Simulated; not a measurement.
# Atomic motion in the optical modes of Zn₂SeS

Zn₂SeS, tetragonal, space group P4̄m2 (No. 115), a = 3.861 Å and c = 5.460 Å. Drawn are two of the zone-centre modes. The arrows give direction and relative size of each atom's displacement. Modes computed with PBEsol+D4 by linear response (a plane-wave cutoff of 420 eV and 10 × 10 × 6 k-points), at the computed lattice constants.

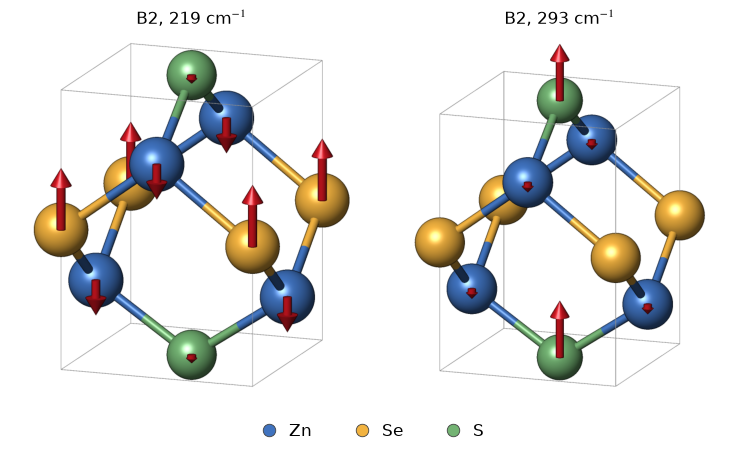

The B2 mode at 219 cm⁻¹: Se has 65 % of the kinetic energy. The B2 mode at 293 cm⁻¹: S has 86 % of the kinetic energy.

Whether Zn₂SeS takes this structure at room conditions isn't tested here.

Measured cost: 2.1 min on 4 threads of Arm Neoverse N1, shared host (DFPT phonons, PBEsol+D4, Zn2SeS, 4 atoms, k-mesh 10×10×6, cutoff 420 eV).
